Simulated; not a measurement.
# Charge state +2 of H_O in HfO2 (P2_1/c), part 2 of 2

One charge state (+2) of a hydrogen on a lattice site in HfO2 (P2_1/c), run in a cell of 96 host atoms with 1 O taken out and 1 H put in.

Plane-wave PAW DFT, r2SCAN; relaxation and single points of a defect supercell at fixed charge in a uniform background.

So far: The structure; Geometry, r2SCAN.

## 2. Geometry, r2SCAN (continued)

Level of this step: plane-wave PAW DFT, r2SCAN; relaxation of all atoms of a defect supercell at fixed charge in a uniform background; PAW set soft_1.

Relaxation path:

```csv
step,energy less that of the first step (eV),largest force component (eV/Å)
1,0.0000,2.4710
2,-1.7464,1.3251
3,-2.5205,0.6415
4,-2.4868,0.7768
5,-2.7173,0.1532
6,-2.7235,0.1643
7,-2.7101,0.2251
8,-2.7312,0.0296
9,-2.7318,0.0192
```

Relaxation steps 4, 7 were tried and not accepted.

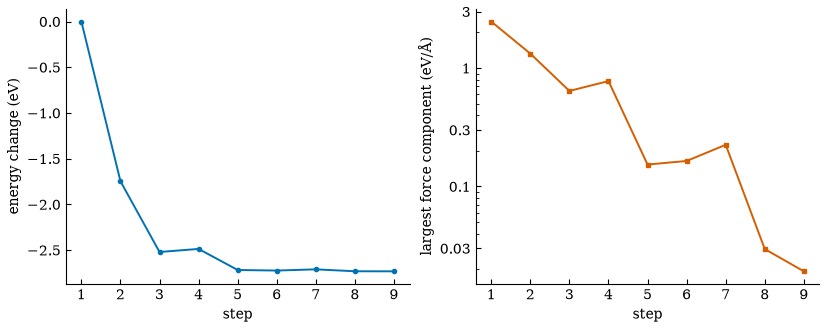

Energy and largest force along the relaxation.

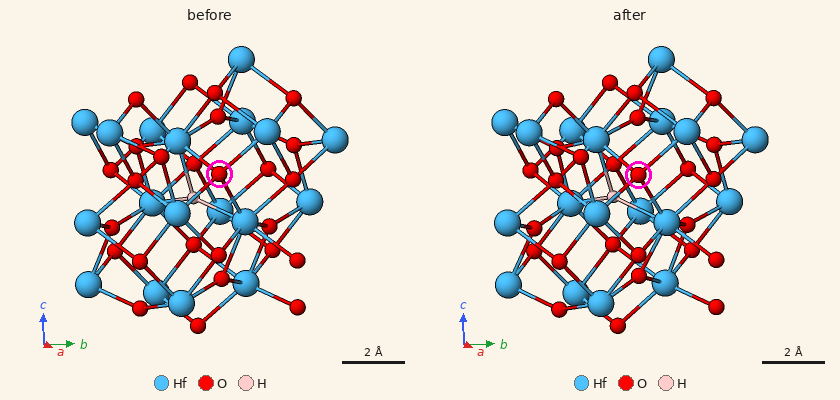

Before and after: the atoms that start within 5 Å of the centre. O91, which moves most, is ringed if it is among them.

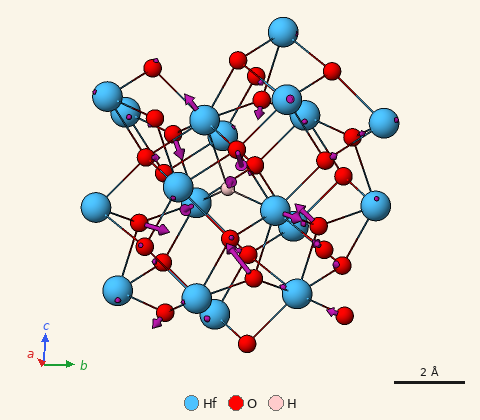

Displacements in the relaxation from the typed sites near the centre, exaggerated; the longest in the cell stands for 0.13 Å.

The atoms that moved most (Å, from the sites as typed, ahead of the random displacement):

```
atom      dx      dy      dz  length
 O91  -0.129   0.002  -0.039   0.134
 O81  -0.034  -0.077   0.092   0.125
 O11   0.033   0.078  -0.024   0.088
 Hf2  -0.072  -0.037  -0.015   0.082
 O35  -0.007  -0.059   0.053   0.079
Hf73   0.044   0.061  -0.023   0.079
 O22   0.014   0.025  -0.060   0.066
 H84  -0.055   0.005   0.031   0.064
```

The largest force component ends at 0.0192 eV/Å, within the tolerance of 0.02 eV/Å. The energy fell by 2.73 eV, counted from the randomly displaced start.

Neighbours of H84 at the end:

| atom | distance (Å) |
| --- | --- |
| Hf2 | 2.096 |
| Hf73 | 2.159 |
| Hf88 | 2.192 |
| O91 | 2.441 |
| O22 | 2.472 |
| O93 | 2.705 |
| O81 | 2.708 |
| O35 | 2.751 |
| O11 | 2.763 |

## 3. Single point on the relaxed structure

Defect states can disperse in a cell of this size, so the energy is taken again at a 2×2×2 shifted mesh, on the relaxed structure. This run also reports how far each state near the gap is spread, and the spin density at the nuclei.

The sampling is now a 2×2×2 shifted mesh.

The input, qp2_M1.point/input.yaml:

```yaml
crystal:
  checkpoint: "../qp2_M1.relax.run"
  host: checkpoint
total_charge: 2
basis:
  ecutwfc: 500
  xc_grid: 2
hamiltonian:
  xc: r2scan
  pseudopotentials: { kind: paw, paw: { folder: soft_1 } }
kpoints:
  mp_grid: { grid: [2, 2, 2], shift: [0.5, 0.5, 0.5] }
magnetization:
  spin_polarized: true
  initial_magnetization: 1
  spin_locking: { lock_magnetization: hard }
scf:
  occupations: { method: fermi_dirac, width: 0.01 }
  max_iter: 100
output:
  forces: true
  eigenvalues: true
  charged_corrections:
    epsilon: [[5.04, 0.0, 0.14], [0.0, 5.07, 0.0], [0.14, 0.0, 4.75]]
    static_epsilon: [[20.65, 0.0, 1.35], [0.0, 18.84, 0.0], [1.35, 0.0, 15.26]]
    defect_position: [0.534971, 0.583262, 0.422132]
  eigenstates: { localisation: true }
  populations: true
  efg: {}
checkpoint:
  read: "../qp2_M1.relax.run"
  write: "../qp2_M1.point.run"
  compress: false
  write_wavefunctions: false
  write_every: 100000
```

Started as:

```
$ dft run input.yaml --threads 5 --pin off --max-ram 37683MiB --backend cuda --events-out ev --progress --plain --runs-dir out
```

Numbers of over 12 decimals in the logs are rounded to 6 here.

What it wrote:

```text
[...]
crystal.checkpoint: the structure is that of <dir>, a `relax` run, at its step 9: its result, under r2scan at a charge of 2 e; 96 atoms read, 0 with a starting moment; crystal.structure_sha256 for this input is
Hf: output.efg is read without spin–orbit coupling, which moves field gradients at and beside such atoms by some per cent and up to a factor of two; PAW files take it under magnetization.noncollinear and magnetization.spin_orbit
[...]
concurrent solve slots: 4 of 5 are kept, ahead of what memory takes: no pass of the eigensolver takes more rounds on 4
[...]
GPU FFT provider: cuFFT
GPU libraries: cuBLAS 13.8.2, cuFFT 12.4.0, cuSOLVER 12.3.4
Crystal: 96 atoms, lattice volume = 1107.655 Å³
Basis set: ecut = 500 eV, 28081 PW (Γ), exchange–correlation on 150×160×160 points (8 copies of the dense FFT grid, shifted against one another)
Bands: 726, of which v1, the nominal top of the filled ones, is band 605 counted from 1 (604 counted from 0)
Symmetry: 1 space group operations
[...]
k-points: 4 of 8 (time reversal used)
[...]
Stability of the state it starts from, as read at its close in the collinear treatment: not read, because the mixer in use, unlike msr1, does not test its closes by its own steps (another_mixer); its run was given moments
Starting moments: Σ|m| = 1 μB on 96 of 96 sites; this step starts from the density that it was given
[...]
GPU buffer pool allocated for 480000 grid points (all kernels)
[...]
SCF iter   9: F=-539542.231227 eV  HF=-539542.231227 eV  |F-HF|=2.33e-9  |Δ(HF+E_count)|=   3.57e-8  Δρ=5.16e-7 (↑4.90e-7 ↓5.16e-7)  dr2=7.56e-9  dr2_τ=1.48e-10  dr2_m=2.25e-10  M=1.000 μB ∫|m|=1.288 μB  ethr=4.94e-12  ⟨swp⟩=3.0  Hψ=15494  notcnv=0
SCF 1 converged in 9 iterations: F = -539542.231227 eV  dr2 = 7.56e-9
[...]
some or all of what a close reads of its open shells is tried by no SCF: some or all of their fillings by name were not asked, since the model of its bands would take too long in so large a cell. [...]
this state was not tested for a lower state beside it, because the mixer in use, unlike msr1, does not test its closes by its own steps (another_mixer; see scf.mixing.algorithm and scf.lower_state_search)
SCF converged after 9 iterations
Magnetization: 1.0000 μB (605.0000 up, 604.0000 down)
Absolute magnetization: 1.2945 μB (∫|ρ↑−ρ↓|, with the PAW one-centre terms)
[...]
Per-site moments (μB) at R_I (Å): [(-0.00209283, 0.839827), (-7.420055597988834e-5, 0.835190), (-7.459956684363069e-5, 0.839113), [... 93 left out ...]
Free energy (F): -539542.231227 eV
[...]
Internal energy: -539542.231053 eV  (E = F + TS)
E sigma→0 (E₀):  -539542.231140 eV
Entropy (-TS):   -0.000174 eV (-0.002 meV/atom)
Fermi energy:    12.449424 (↑ 14.807497, ↓ 12.446578) eV
[...]
--- Forces (eV/Å), atoms counted from 1 ---
  atom   1  Hf     0.00598747    -0.01311058     0.00183209
  atom   2  Hf    -0.00689698    -0.00193154    -0.02020435
  [... 8 atoms left out ...]
  atom  11  O      0.00166636     0.00485725     0.00642389
  [... 10 atoms left out ...]
  atom  22  O     -0.00595254    -0.00064955    -0.00014260
  [... 12 atoms left out ...]
  atom  35  O     -0.00840211     0.00492357     0.00488707
  [... 37 atoms left out ...]
  atom  73  Hf     0.01008352     0.01473297    -0.02122242
  [... 7 atoms left out ...]
  atom  81  O      0.00070991    -0.00333936     0.00007388
  [... 2 atoms left out ...]
  atom  84  H     -0.00281743    -0.00664548    -0.00555517
  [... 3 atoms left out ...]
  atom  88  Hf     0.00175531    -0.00228081     0.01305071
  [... 2 atoms left out ...]
  atom  91  O      0.00951406     0.00168285     0.00688373
  [... 1 atom left out ...]
  atom  93  O      0.00752723    -0.00264033     0.00208951
  [... 3 atoms left out ...]
  max |Σ_I F_I| component: 1.86e-3 eV/Å
--- PAW observables at the nuclei: V_zz in 10²¹ V/m², potentials from the cell's mean, atoms counted from 1 ---
  [... 2 lines on atoms farther from the defect left out ...]
  atom   2  Hf V_zz =   +24.069575   η = 0.5817   by run symmetry: allowed
            electrostatic potential = -14184.871743 V   contact ρ = 8672073.267194 e/Å³   contact ρ_s (e/Å³): all electrons -0.018743, valence -0.018447
  [... 16 lines on atoms farther from the defect left out ...]
  atom  11  O  V_zz =    +1.329969   η = 0.4460   by run symmetry: allowed
[...]
atom  22  O  V_zz =    -2.013453   η = 0.8666   by run symmetry: allowed
[...]
atom  35  O  V_zz =    -1.091418   η = 0.8882   by run symmetry: allowed
[...]
atom  73  Hf V_zz =   +30.060847   η = 0.4472   by run symmetry: allowed
[...]
atom  81  O  V_zz =    -1.086225   η = 0.6661   by run symmetry: allowed
[...]
atom  84  H  V_zz =    -0.559785   η = 0.9447   by run symmetry: allowed
[...]
atom  88  Hf V_zz =   +24.552246   η = 0.6470   by run symmetry: allowed
[...]
atom  91  O  V_zz =    -1.001570   η = 0.8116   by run symmetry: allowed
[...]
atom  93  O  V_zz =    -1.638016   η = 0.7203   by run symmetry: allowed
[...]
F Makov-Payne    = n/a  (the rows are of the electrons' constant alone; dft place-levels tells what screens the charge)
[...]
--- Band table (eV; the first three rows and the last of 8) ---
[...]
[... further k-points left out ...]
--- Löwdin populations: 96 sites ---
  site symbol       q [e]    m [muB]
     0     Hf     24.4767    -0.0096
     1     Hf     24.5270    -0.0005
  [... 8 atoms left out ...]
    10      O      6.6717     0.0008
  [... 10 atoms left out ...]
    21      O      6.6686     0.0009
  [... 12 atoms left out ...]
    34      O      6.6759     0.0006
  [... 37 atoms left out ...]
    72     Hf     24.5008    -0.0005
  [... 7 atoms left out ...]
    80      O      6.6747     0.0006
  [... 2 atoms left out ...]
    83      H      1.3113     0.0001
  [... 3 atoms left out ...]
    87     Hf     24.5260    -0.0005
  [... 2 atoms left out ...]
    90      O      6.7140     0.0014
  [... 1 atom left out ...]
    92      O      6.6769     0.0007
  [... 3 atoms left out ...]
  spilling = 0.002633 (of n_electrons = 1209.000000)
```

Run time: 51 s. Hardware: 1 × NVIDIA H100 80GB HBM3 with 5 threads of AMD EPYC 7R13 (Zen 3), shared host; peak memory 5.2 GiB.

Reading the cycles: dr2 is the Hartree energy of the density residual (eV), the measure of convergence; HF is the Harris–Foulkes estimate of the energy, which meets the free energy F at convergence.

Under r2SCAN at a 2×2×2 shifted mesh the largest force component on this structure is 0.02 eV/Å.

States next to the filling edge at the first k-point, on the run's own zero (eigenstates.tsv). The participation number counts the atoms that a state is spread over, of 96; bands count from 0.

| spin | band | energy (eV) | occupation | participation | largest share on | share |
| --- | --- | --- | --- | --- | --- | --- |
| down | 598 | 12.072 | 1.00 | 37.7 | O57 | 0.07 |
| down | 599 | 12.101 | 1.00 | 48.6 | O57 | 0.04 |
| down | 600 | 12.140 | 1.00 | 44.7 | H84 | 0.04 |
| down | 601 | 12.159 | 1.00 | 49.5 | O93 | 0.06 |
| down | 602 | 12.237 | 1.00 | 31.4 | O94 | 0.05 |
| down | 603 | 12.377 | 1.00 | 18.7 | O47 | 0.09 |
| down | 604 | 12.514 | 0.00 | 19.3 | O94 | 0.06 |
| down | 605 | 17.276 | 0.00 | 38.3 | Hf73 | 0.09 |
| down | 606 | 17.363 | 0.00 | 59.8 | Hf73 | 0.05 |
| down | 607 | 17.414 | 0.00 | 48.3 | Hf73 | 0.07 |
| down | 608 | 17.511 | 0.00 | 53.7 | Hf2 | 0.06 |
| up | 599 | 12.024 | 1.00 | 38.6 | O10 | 0.07 |
| up | 600 | 12.101 | 1.00 | 36.1 | H84 | 0.09 |
| up | 601 | 12.120 | 1.00 | 40.4 | O57 | 0.06 |
| up | 602 | 12.144 | 1.00 | 32.6 | O93 | 0.07 |
| up | 603 | 12.260 | 1.00 | 21.3 | O82 | 0.06 |
| up | 604 | 12.374 | 1.00 | 18.7 | O47 | 0.09 |
| up | 605 | 17.276 | 0.00 | 37.9 | Hf73 | 0.09 |
| up | 606 | 17.364 | 0.00 | 59.8 | Hf73 | 0.05 |
| up | 607 | 17.413 | 0.00 | 48.5 | Hf73 | 0.07 |
| up | 608 | 17.510 | 0.00 | 53.8 | Hf2 | 0.06 |
| up | 609 | 17.641 | 0.00 | 54.5 | Hf73 | 0.05 |

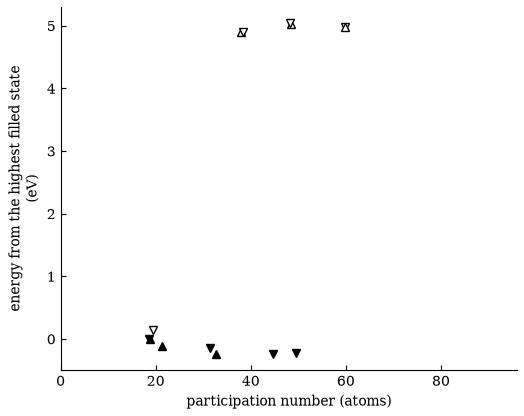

States next to the filling edge at the first k-point: energy against spread. Filled marks are occupied, open marks empty; triangles up and down are the spins.

Under r2SCAN at the first k-point of a 2×2×2 shifted mesh, the highest filled state is spin down, spread over 19 of 96 atoms, and the lowest empty one, 0.14 eV above it, is spin down, spread over 19 of 96 atoms.

Valence electrons by atom (Löwdin), nearest atoms first, with the excess over far atoms of the same element, which can also hold differences between inequivalent host sites (the log counts sites from 0):

| atom | distance from the centre (Å) | electrons | excess |
| --- | --- | --- | --- |
| H84 | 0.06 | 1.311 | - |
| Hf73 | 2.12 | 24.501 | 0.030 |
| Hf2 | 2.13 | 24.527 | 0.056 |
| Hf88 | 2.20 | 24.526 | 0.055 |
| O91 | 2.40 | 6.714 | 0.032 |
| O22 | 2.51 | 6.669 | -0.014 |
| O81 | 2.67 | 6.675 | -0.007 |
| O93 | 2.74 | 6.677 | -0.005 |

The largest moments in the atoms' spheres: O95 0.07, O94 0.07, O24 0.07, O82 0.07, O71 0.06, O48 0.06 μB.

Contact couplings A = (2/3) μ0 ge μB gN μN ρs / (2S h), for each element's most abundant magnetic isotope:

```
atom  isotope  distance from the centre (Å)  contact spin density (e/Å³)  A (MHz)
 O95      17O                          6.19                       0.0803     -7.2
 O94      17O                          5.63                       0.0795     -7.1
 O24      17O                          8.48                       0.0786     -7.1
 O82      17O                          7.08                       0.0766     -6.9
 O71      17O                          6.19                       0.0751     -6.7
 O48      17O                          6.73                       0.0730     -6.6
 O83      17O                          5.36                       0.0721     -6.5
 O45      17O                          5.40                       0.0718     -6.5
  O9      17O                          6.91                       0.0710     -6.4
 O21      17O                          6.89                       0.0691     -6.2
```

From the caveats of place-levels on the r2SCAN run of this state at a 2×2×2 shifted mesh, each cut to its opening words:

- charge +2 (1 μB): it parts from the run at its places by a charge that spreads by about 4 Å along one vector (1.8 Å or more is wide), by its potential at epsilon [[5.04, 0, [...]
- charge +2 (1 μB): a band-filling correction moves a carrier to the host's band edge, which changes its energy by -0.133 eV
- charge +2 (1 μB): its alignment with the host at atomic sites is doubtful: the mean over the far sites moves by +0.0603 eV from their farther parts to their nearer, more than [...]
- charge +2 (1 μB): its displacements don't fall off away from the defect: farther atoms stand 0.02 Å off the host's places
- charge +2 (1 μB): flagged: stability check not made

## 4. Results

```yaml
charge: +2
total_moment: 1.00 μB, locked in the input
energy_gained_in_the_first_finished_relaxation_of_this_state_as_set_up: 2.73 eV, from the randomly displaced start
largest_displacement_from_the_ideal_sites: 0.13 Å
neighbours_of_h84: Hf 2.10, Hf 2.16, Hf 2.19, O 2.44, O 2.47, O 2.70, O 2.71, O 2.75, O 2.76 Å
move_of_h84_off_its_site: 0.06 Å
highest_filled_state_at_the_first_k_point: spin down, spread over 19 of 96 atoms
lowest_empty_state_at_the_first_k_point: 0.14 eV above it, spin down, spread over 19 of 96 atoms
largest_moment_in_an_atom_s_sphere: 0.07 μB on O95; 5 others come within a tenth of that
```

At charge +2 the cell relaxes by 2.73 eV from its start (a figure that depends in part on that start) in its first finished relaxation; after the last one (r2SCAN) atoms stand up to 0.13 Å from the ideal sites; at the first k-point the highest filled state is spread over 19 of 96 atoms and the lowest empty one lies 0.14 eV above it. place-levels (r2SCAN) holds charge +2 at 1 μB, and puts (+2/+1) at -0.04 eV (with band filling) above the valence top, with a gap of 4.60 eV. The energy fell by 2.732 eV from the randomly displaced start; against the sites as typed, O91 ends farthest off, by 0.13 Å. Against a neutral run at the same places, place-levels reads the difference in charge as wide (4.00 Å where it is widest against the cell, wide from 1.79 Å); the carrier so read can be that of either run. Under r2SCAN at a 2×2×2 shifted mesh, the place-levels run that reads this state adds a band-filling term of -0.13 eV, which it does where it finds carriers beyond a band edge of the host. Under r2SCAN the spin or a carrier reads as spread out; as far as it is, those hyperfine couplings shrink as the cell grows and aren't those of a centre alone. Keep in mind: r2SCAN makes the gap too small and tends to spread out bound carriers; spin–orbit coupling, which can matter with heavy atoms, is left out.

[Logs are printed without paths, hosts, clocks, repeated set-up lines and the standing remarks that a program may print on its own settings, such as how far it seeks lower states.]

[Hosts, paths, dates, database ids (printed as entryN), source tags and the programs' standing remarks are cut or masked in the printed files.]

[A defect's name tells the site on which it was built; relaxed atoms can leave that site.]

[For some hosts the program warned that the k-mesh of the response run may be too coarse for force constants and the static dielectric constant; such warnings are not shown here.]
